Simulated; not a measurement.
# Neighbours in Ca, shell by shell

Ca in the cubic space group Fm3̄m, a = 5.568 Å. The picture shows the structure after relaxing cell and atoms with r²SCAN.

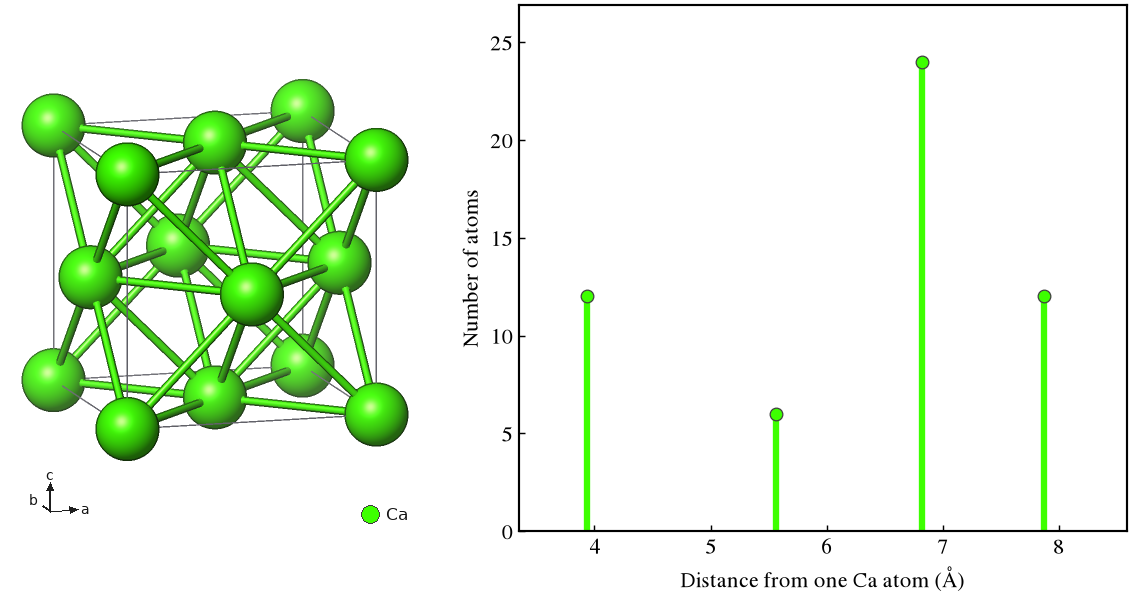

Counting outward from one Ca, the atoms come in shells: 12 Ca at 3.94 Å, 6 Ca at 5.57 Å, 24 Ca at 6.82 Å and 12 Ca at 7.87 Å. Twelve nearest neighbours, six at √2 and 24 at √3 times their distance mark a face-centred cubic lattice. A pair distribution function has its peaks at these distances, each broadened by the atoms' motion.

```
distance (Å)  element  atoms
       3.937       Ca     12
       5.568       Ca      6
       6.819       Ca     24
       7.874       Ca     12
```

Measured cost: 6.4 s on 2 threads of Arm Neoverse V2, shared host (cell relaxation, r2SCAN, Ca, 1 atom, k-mesh 12×12×12, cutoff 500 eV).
